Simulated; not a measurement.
**CrClO: the spin model worked by hand**

Task: from a short table of exchange couplings for CrClO, derive the molecular field and what follows from it.

Program: an electronic-structure code. Level of theory: PBEsol with U = 2.1 eV on Cr d; plane-wave spin-polarised DFT, collinear, default PAW files, exchange couplings from one run's states. Results are calculated unless marked as measured.

In doubt: couplings from runs with rigid moments are approximate, which bears on exchange couplings and what follows from them.

## 1. Set-up

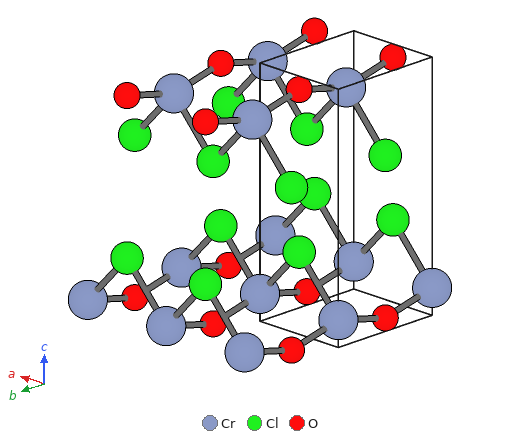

The cell as given, from a free direction (chromium light blue, chlorine green, oxygen red). 2×2×1 cells are drawn. Some periodic images of atoms are drawn too.

Structure file:

```cif
data_structure
_symmetry_space_group_name_H-M 'Pmmn:1'
_symmetry_Int_Tables_number 59
_cell_length_a 3.1901
_cell_length_b 3.8666
_cell_length_c 7.9525
_cell_angle_alpha 90.000
_cell_angle_beta 90.000
_cell_angle_gamma 90.000
_cell_volume 98.09
loop_
_atom_site_label
_atom_site_type_symbol
_atom_site_symmetry_multiplicity
_atom_site_Wyckoff_symbol
_atom_site_fract_x
_atom_site_fract_y
_atom_site_fract_z
_atom_site_occupancy
Cr1 Cr 2 a 0.00000 0.00000 0.10604 1
Cl1 Cl 2 b 0.00000 0.50000 0.68142 1
O1 O 2 b 0.50000 0.00000 0.94782 1
```

## 2. Given

The input, input.yaml:

```yaml
crystal:
  lattice:
    - [3.19007562, 0.0, 0.0]
    - [0.0, 3.86656054, 0.0]
    - [0.0, 0.0, 7.95246044]
  atoms:
    - { symbol: Cr, position: [0.0, 0.0, 0.10604032], spin: 2.5 }
    - { symbol: Cr, position: [0.5, 0.5, 0.89395968], spin: 2.5 }
    - { symbol: Cl, position: [0.0, 0.5, 0.68142194] }
    - { symbol: Cl, position: [0.5, 0.0, 0.31857806] }
    - { symbol: O, position: [0.5, 0.0, 0.9478179] }
    - { symbol: O, position: [0.0, 0.5, 0.0521821] }
magnetization:
  spin_polarized: true
kpoints:
  mp_grid: { grid: [10, 8, 4] }
  band_path:
    path:
      - [0.0, 0.0, 0.0]
      - [0.5, 0.0, 0.0]
      - [0.5, 0.5, 0.0]
      - [0.0, 0.5, 0.0]
      - [0.0, 0.0, 0.0]
      - [0.0, 0.0, 0.5]
      - [0.5, 0.0, 0.5]
    npoints: 11
hamiltonian:
  xc: pbesol
  hubbard:
    sites: [{ species: Cr, l: d, u_eff: 2.1, starting_ns: occupation_matrices }]
    projectors: ortho-atomic
scf:
  occupations: { method: fermi_dirac, width: 0.1 }
  lower_state_search: "off"
output:
  write_bands: true
  eigenstates:
    nscf_kmesh: { grid: [12, 10, 6] }
    top_band: c54
    exchange_couplings: { magnetic: [{ species: Cr }] }
checkpoint:
  read: ground.run
```

Run with:

```sh
$ dft run input.yaml --threads 4 --pin off --max-ram 8192MiB --backend cpu --events-out ev --progress --plain --runs-dir out
```

Numbers of over 12 decimals in the logs are rounded to 6 here.

The program printed:

```text
[...]
k-point 0 ↑: bands = [... 23 lower, 3.8667, 4.3836, 4.4902, 4.6467, 5.0848, 5.8105, 6.1629, 7.7250, ... 5 higher]
  k-point 1 ↑: bands = [... 23 lower, 3.9032, 4.3954, 4.4902, 4.6113, 5.0795, 5.7304, 6.2317, 7.6806, ... 5 higher]
  k-point 2 ↑: bands = [... 23 lower, 3.9433, 4.4030, 4.4902, 4.5722, 5.0750, 5.6667, 6.2836, 7.6449, ... 5 higher]
  k-point 89 ↓: bands = [... 23 lower, 3.9717, 9.1802, 9.1802, 9.5346, 9.5346, 9.8967, 9.8967, 10.2131, ... 5 higher]
Occupation matrices written to <dir>
[key lines of the parts left out:]
SCF converged after 12 iterations
Magnetization: 6.0000 μB (30.0000 up, 24.0000 down)
Free energy (F): -9943.513524 eV
Fermi energy:    6.835339 eV
```

The job ended after 16 min (4 threads of Intel Xeon Platinum 8488C (Sapphire Rapids), shared host; peak memory 3.1 GiB).

This run about the ferromagnetic state, at constrained moments, gave the couplings below. The convention is E = −Σ J_ij e_i·e_j over ordered pairs of unit vectors, so every pair counts twice and J > 0 favours parallel moments. The Cr atoms that carry the moments see the same couplings, so one of them stands for all; s is +1 for neighbours whose moment is parallel in this state and −1 for opposed ones.

| distance (Å) | neighbours z | s | J (meV) |
| --- | --- | --- | --- |
| 3.02 | 4 | +1 | 2.47 |
| 3.19 | 2 | +1 | 1.2 |
| 3.87 | 2 | +1 | 7.3 |
| 5.01 | 4 | +1 | 0.0152 |
| 5.43 | 4 | +1 | 0.00439 |
| 6.25 | 4 | +1 | 0.0149 |
| 6.38 | 2 | +1 | -0.346 |

Shells beyond 6.38 Å are left out: from this cut on the running sum stays, over the next shells, within 2.5 % of the sum out to 11.6 Å, so closeness to the program's value is partly built in; the exercise shows the formula.

## 3. The molecular field

Replace the neighbours of one spin by their thermal mean, ⟨e_j⟩ = s_j m ẑ. Since each pair enters the energy twice, the spin feels E = −h e_z with h = 2 J₀ m and J₀ = Σ z s J. A classical unit vector in this field has m = L(h/k_BT), and the Langevin function starts as L(x) ≈ x/3. A solution with m ≠ 0 first appears where 2 J₀/(3 k_BT) = 1.

| distance (Å) | z × s × J | term (meV) | running J₀ (meV) | 2 J₀/3k_B (K) |
| --- | --- | --- | --- | --- |
| 3.02 | 4 × (+1) × (2.47) | 9.88 | 9.88 | 76.4 |
| 3.19 | 2 × (+1) × (1.2) | 2.4 | 12.3 | 95.0 |
| 3.87 | 2 × (+1) × (7.3) | 14.6 | 26.9 | 208 |
| 5.01 | 4 × (+1) × (0.0152) | 0.0608 | 26.9 | 208 |
| 5.43 | 4 × (+1) × (0.00439) | 0.0176 | 27.0 | 209 |
| 6.25 | 4 × (+1) × (0.0149) | 0.0596 | 27.0 | 209 |
| 6.38 | 2 × (+1) × (-0.346) | -0.692 | 26.3 | 204 |

With k_B = 0.08617 meV/K: T = 2 × 26.33 / (3 × 0.08617) = 204 K. The program, summing all shells, gives 203 K.

## 4. Energies of other orders

The energy of a collinear order is −Σ z s J a spin, with the signs s of that order. Summed by program over every pair out to 11.6 Å, against the free energies of self-consistent runs at a smearing of 0.1 eV (meV a magnetic atom, above «ferro ++»; q in fractions of the reciprocal vectors of the smallest cell):

| typed order | from the couplings | self-consistent | largest moment (μB) |
| --- | --- | --- | --- |
| antiferro q=(1/2,0,0) +−+− | 15.0 | 12.1 | 2.43 |
| antiferro +− | 20.1 | 17.1 | 2.42 |
| antiferro q=(0,1/2,0) +−+− | 39.3 | 36.6 | 2.41 |
| antiferro q=(1/2,1/2,0) +−+− | 44.1 | 39.7 | 2.40 |

## 5. Summary of results

| Quantity | Value |
| --- | --- |
| J₀ from the table | 26.3 meV |
| mean-field temperature by hand | 204 K |
| mean-field temperature of the program | 203 K |

The table gives J₀ = 26.3 meV and a mean-field temperature of 204 K, 0.48 % from the program's value. Summed by distance, the neighbours at 3.87 Å support the order most, with 14.6 meV. The couplings miss the energies of the other orders by up to 24 %; leaving out the last 1 Å of pairs moves the sums by up to 0.0333 meV. Fluctuations lower the estimate: 75.5 K by Tyablikov, against 203 K in mean field.

**Limits.** In sibling runs with other settings (the kind of rotation and doping; 7 of 7 at rigid moments) the mean-field temperature, where this order stays the lowest by its couplings, runs from 200 to 472 K. This exercise is set only for crystals whose listed pairs give the program's mean-field value within 4 %, so that agreement is no test of the method. Temperatures are for classical spins of fixed length. The cell is a computed entry of a database, at its computed volume; whether it is the phase that this substance takes at low temperature was not checked, so the results belong to this structure alone. Left out of this account: 2 Monte Carlo runs that failed a check (kept pairs that miss the full mean field or do not join the spins in all directions, a cold end out of equilibrium, or a doubtful anisotropy). The program's own search for lower states was off in the run that this rests on.

[Logs and program files are shortened in this print: banners, set-up blocks, solver, clock and traceback lines can be left out without a mark of their own.]

[Logs are printed without paths, hosts, clocks, repeated set-up lines and the standing remarks that a program may print on its own settings, such as how far it seeks lower states.]

[Hosts, paths, dates, database ids (printed as entryN), source tags and the programs' standing remarks are cut or masked in the printed files.]

[Where a cell is said to come from a database of computed structures, the database is the Materials Project.]
